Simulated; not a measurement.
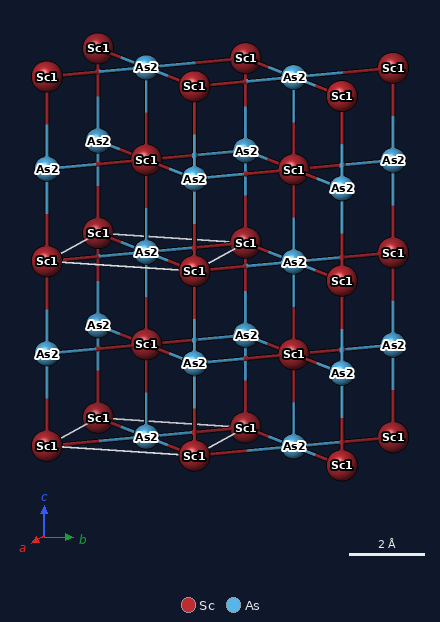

**Figure 1.** The structure (ball-and-stick view of the cell 2 times as large as that of the calculation, set on its symmetry axes, repeated 1 × 2 × 2, seen slightly off an axis; atoms are numbered from 1 in the order of the input). Near neighbours in the crystal (not all of them lie inside the picture): Sc has 6 As at 2.52 to 2.96 Å; As has 6 Sc at 2.52 to 2.96 Å.

Single-point calculation of ScAs

- system: ScAs (I4/mmm, 2 atoms in the cell)
- method: DFT r2SCAN, scalar-relativistic, plane waves, PAW, no spin polarisation

The structure derives from an entry of the Crystallography Open Database. It belongs to a series of runs on one base structure; here: strain +0.080 along x and y, -0.080 along z, atoms carried along. Figures and captions count atoms from 1; the log counts them from 0 in places.

Input:
```yaml
crystal:
  lattice:
    - [0.0, 2.96298, 2.52402]
    - [2.96298, 0.0, 2.52402]
    - [2.96298, 2.96298, 0.0]
  atoms:
    - { symbol: Sc, position: [0.0, 0.0, 0.0] }
    - { symbol: As, position: [0.5, 0.5, 0.5] }
basis:
  ecutwfc: 500
kpoints:
  mp_grid: { grid: [16, 16, 16] }
hamiltonian:
  xc: r2scan
scf:
  occupations: { method: gaussian, width: 0.15 }
output:
  forces: true
  stress: true
  eigenvalues: true
```

Run on 1 thread of an Arm (aarch64) CPU, shared host.

Log:
```
Engine: dft, aarch64-unknown-linux-gnu
Pseudopotentials: kind: paw
Pseudopotential: Sc, paw, valence charge 11, recommended cutoff 500 eV (meta_gga), Sc.paw
Pseudopotential: As, paw, valence charge 15, recommended cutoff 500 eV (meta_gga), As.paw
Functional definition: r2SCAN
  parameter k0 = 0.174
  parameter k1 = 0.065
  parameter a1 = 4.9479
  exchange = r2scan_x(k0 = k0, k1 = k1, a1 = a1)
  correlation = r2scan_c
Crystal: 2 atoms, lattice volume = 44.318 Å³
Basis set: ecut = 500 eV, 1097 PW (Γ), exchange–correlation on 120×120×128 points (64 copies of the dense FFT grid, shifted against one another)
Bands: 17, of which v1, the nominal top of the filled ones, is band 13 counted from 1 (12 counted from 0)
Symmetry: 16 space group operations
Space group: I4/mmm (ITA 139), of the structure as read, at distance tolerance 3.5e-5 Å
k-points: 349 of 4096
Non-local potential: Sc, projectors of the file, l = 0: 3, l = 1: 2, l = 2: 3, l = 3: 1
Non-local potential: As, projectors of the file, l = 0: 2, l = 1: 2, l = 2: 3, l = 3: 1
PAW form: soft (Blöchl's): semilocal exchange-correlation on the pseudo side does not see the compensation charge
PAW frozen core: Sc, regenerated for the run's functional (the file was generated under x = pbe(κ = 0.804, μ = 0.2195149727645171), c = pbe(β = 0.06672455060314922))
PAW frozen core: As, regenerated for the run's functional (the file was generated under x = pbe(κ = 0.804, μ = 0.2195149727645171), c = pbe(β = 0.06672455060314922))
PAW one-centre angular grid: Sc, 590 points (default); XC on 160 Gauss nodes
PAW one-centre angular grid: As, 590 points (default); XC on 160 Gauss nodes
Initial density: superposition of atomic densities (neutral atoms: chi_scale 0, normalization atom), corrected by the library's trained network
Initial wavefunctions: pseudopotential atomic-orbital guess
Functional: x = r2scan, c = r2scan; τ floored in thin density (d = 2e-4 eV/Å³)
SCF iter   1: F=—  HF=-7007.956942 eV  |F-HF|=—  |Δ(HF+E_count)|=         —  Δρ=1.40e-2  dr2=1.46e-1  dr2_τ=1.04e-2  ethr=1.77e-3  ⟨swp⟩=4.7  Hψ=24559  notcnv=0
preconditioner: auto → Kerker (q_TF=auto, 2.496 Å⁻¹)  [metal: Δε(μ)=0.010 eV  Ē_g=7.280 eV  σ=0.150 eV  W_gap=0.04  n_scr=14 (ndim 8)  ℏωp=15.8 eV  f_vac=0.000  D(μ)=0.15/eV (n_scr^D=0)]
SCF iter   2: F=—  HF=-7007.961492 eV  |F-HF|=—  |Δ(HF+E_count)|=   4.55e-3  Δρ=4.94e-3  dr2=2.00e-2  dr2_τ=8.84e-4  ethr=5.60e-4  ⟨swp⟩=2.9  Hψ=14023  notcnv=0
SCF iter   3: F=—  HF=-7007.958141 eV  |F-HF|=—  |Δ(HF+E_count)|=   3.35e-3  Δρ=1.91e-3  dr2=1.85e-3  dr2_τ=1.09e-4  ethr=7.71e-5  ⟨swp⟩=2.5  Hψ=7868  notcnv=0
SCF iter   4: F=—  HF=-7007.958388 eV  |F-HF|=—  |Δ(HF+E_count)|=   2.47e-4  Δρ=8.13e-4  dr2=2.45e-4  dr2_τ=2.11e-5  ethr=7.13e-6  ⟨swp⟩=2.0  Hψ=7082  notcnv=0
SCF iter   5: F=—  HF=-7007.958474 eV  |F-HF|=—  |Δ(HF+E_count)|=   8.55e-5  Δρ=2.08e-4  dr2=2.38e-5  dr2_τ=7.48e-7  ethr=9.42e-7  ⟨swp⟩=3.0  Hψ=10490  notcnv=0
SCF iter   6: F=—  HF=-7007.958484 eV  |F-HF|=—  |Δ(HF+E_count)|=   1.06e-5  Δρ=5.09e-5  dr2=1.44e-6  dr2_τ=3.86e-8  ethr=9.16e-8  ⟨swp⟩=2.0  Hψ=7335  notcnv=0
SCF iter   7: F=—  HF=-7007.958485 eV  |F-HF|=—  |Δ(HF+E_count)|=   6.26e-7  Δρ=1.32e-5  dr2=1.10e-7  dr2_τ=1.78e-9  ethr=5.54e-9  ⟨swp⟩=2.0  Hψ=7237  notcnv=0
SCF iter   8: F=-7007.958485 eV  HF=-7007.958485 eV  |F-HF|=2.38e-9  |Δ(HF+E_count)|=   1.00e-7  Δρ=2.51e-6  dr2=2.42e-9  dr2_τ=1.05e-10  ethr=3.85e-10  ⟨swp⟩=4.5  Hψ=20220  notcnv=0
SCF 1 converged in 8 iterations: F = -7007.958485 eV  dr2 = 2.42e-9
  greatest PAW one-centre occupation: 0.999 electrons in one spin orbital (limit 2), on the As atom at site 1 (counted from 0), in its partial waves of l = 2
```

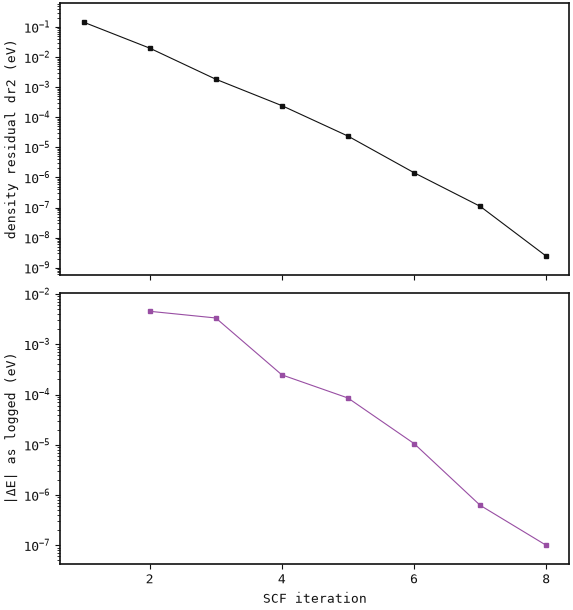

**Figure 2.** Convergence of the self-consistent field: density residual dr2 and size of the energy change against the SCF iteration. The residual falls at every step.

```
SCF converged after 8 iterations
Free energy (F): -7007.958485 eV
Harris-Foulkes:  -7007.958485 eV  (|F-HF|=2.38e-9)
Internal energy: -7007.956335 eV  (E = F + TS)
E sigma→0 (E₀):  -7007.957410 eV
Entropy (-TS):   -0.002150 eV (-1.075 meV/atom)
Fermi energy:    10.059320 eV
--- Per-component energies (eV) ---
  E_band       = -411.367398
  E_kinetic    = 365.544078
  E_local      = -2570.514807  (includes V_loc(G=0)·N_el)
  E_nonlocal   = -590.043097
  E_hartree    = 1249.473661
  E_xc         = -176.329123
  E_vxc        = -228.453625  (∫ρ·V_xc dr)
  E_paw        = -2811.155761  (= ΣΔE_a)
  E_vpaw       = 99.426380  (= ΣTr[D̂ρ^β])
  E_aug_tail   = -0.000001  (compensation charges beyond the density's cutoff)
  E_vtau       = 13.727341  (kinetic-family band-sum trace: ∫τ·v_τ [+ j·A + Jᵃ·Aᵃ] dr)
  E_ewald      = -2473.235384
  E_core_change = -1.695900  (= ΣΔE_core)
  E_smearing   = -0.002150  (= −TS)
  E_closure    = -0.000000  (closes the sum)
  Σ components = -7007.958485   (vs F -7007.958485, Δ=0.00e0)
--- Forces (eV/Å), atoms counted from 1 ---
  atom   1  Sc     0.00000000     0.00000000     0.00000000
  atom   2  As    -0.00000000    -0.00000000    -0.00000000
  max |Σ_I F_I| component: 2.76e-30 eV/Å
--- Stress (GPa, compression-positive) ---
      -10.292708       0.000000      -0.000000
        0.000000     -10.292708      -0.000000
       -0.000000      -0.000000      17.427013
  P = ⅓ Tr σ = -1.0528 GPa (-10.528 kbar)
--- Band table (eV; the first three rows and the last of 349) ---
  k-point 0: bands = ["-42.0200", "-25.3361", "-25.3256", "-25.3146", "-25.3006", "-25.3006", "-19.6619", "-19.6619", "-19.5679", "-1.9594", "10.6003", "10.6003", "10.6820", "10.8657", "10.8657", "11.1179", "11.1516"]
  k-point 1: bands = ["-42.0198", "-25.3361", "-25.3256", "-25.3151", "-25.3006", "-25.3006", "-19.6632", "-19.6624", "-19.5686", "-1.9141", "9.9991", "10.1248", "10.2544", "10.9986", "11.1734", "11.5483", "11.5845"]
  k-point 2: bands = ["-42.0192", "-25.3361", "-25.3256", "-25.3163", "-25.3005", "-25.3005", "-19.6671", "-19.6637", "-19.5703", "-1.7810", "9.1364", "9.5511", "9.6786", "11.1399", "11.4211", "11.7286", "12.2807"]
  k-point 348: bands = ["-42.0114", "-25.3341", "-25.3268", "-25.3139", "-25.2975", "-25.2975", "-19.6974", "-19.6974", "-19.6282", "-0.3406", "6.8564", "8.1824", "8.1824", "9.7426", "12.2184", "12.7796", "12.7796"]
```

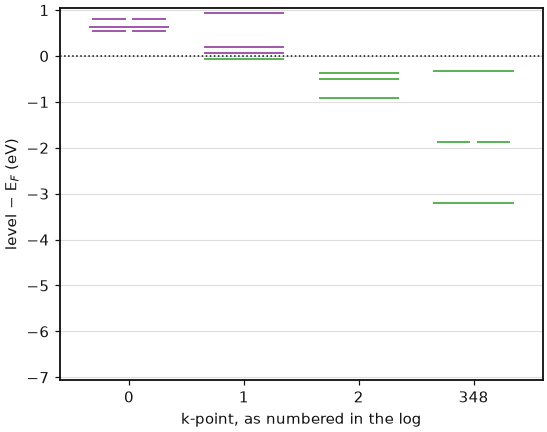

**Figure 3.** Kohn–Sham levels near the Fermi level (dotted) at the few k-points that the log prints; levels within 0.02 eV of each other stand side by side. The system is metallic on the full mesh.

Key numbers:

- outcome: converged
- space group (tolerance 0.01 Å): I4/mmm (139)
- electrons treated: 26
- free energy: −7007.9585 eV
- Fermi energy: 10.059 eV
- gap on the k-point mesh: none (metallic)
- pressure: −1.05 GPa
- largest force (length of the vector): under 0.001 eV/Å
- wall time: 25 s
- peak memory: 0.67 GiB
